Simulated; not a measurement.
# Neighbours in MgRh₂O₄, shell by shell

MgRh₂O₄, cubic, space group Fd3̄m (No. 227), a = 8.527 Å. Cell and atoms were relaxed with PBEsol.

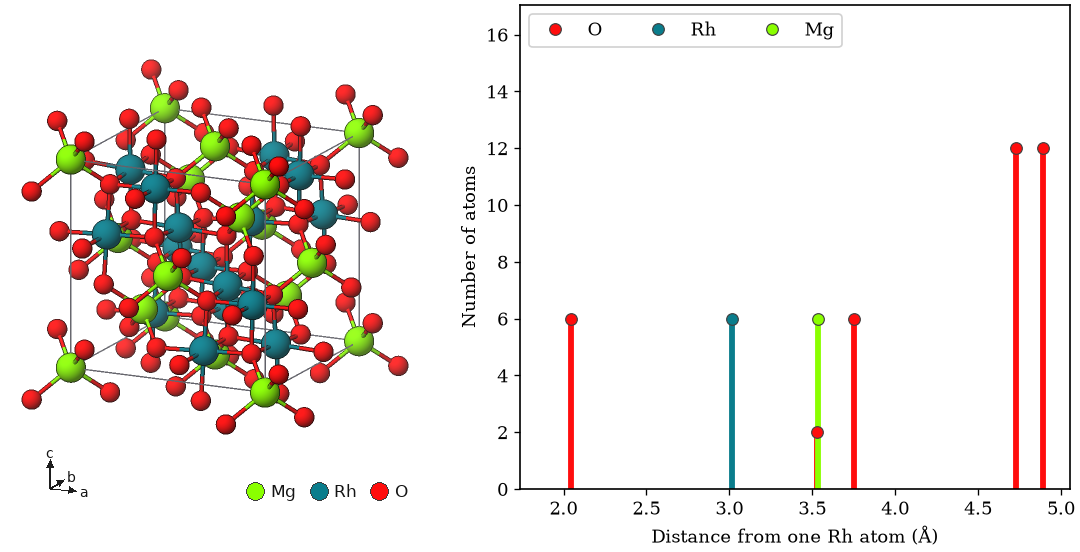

Counting outward from one Rh, the atoms come in shells: 6 O at 2.04 Å, 6 Rh at 3.01 Å, 2 O at 3.53 Å and 6 Mg at 3.53 Å. These are the distances at which a pair distribution function of the crystal peaks. The nearest other Rh atoms lie 3.01 Å away, 1.48 times as far as the first shell.

| distance (Å) | element | atoms |
| --- | --- | --- |
| 2.042 | O | 6 |
| 3.015 | Rh | 6 |
| 3.530 | O | 2 |
| 3.535 | Mg | 6 |
| 3.749 | O | 6 |
| 4.727 | O | 12 |
| 4.893 | O | 12 |

The run says nothing on whether this crystal structure is the stable one.

Run time: 65 s on 1 thread of Arm Neoverse V2, shared host (cell relaxation, PBEsol, MgRh2O4, 14 atoms, k-mesh 6×6×6, cutoff 420 eV).
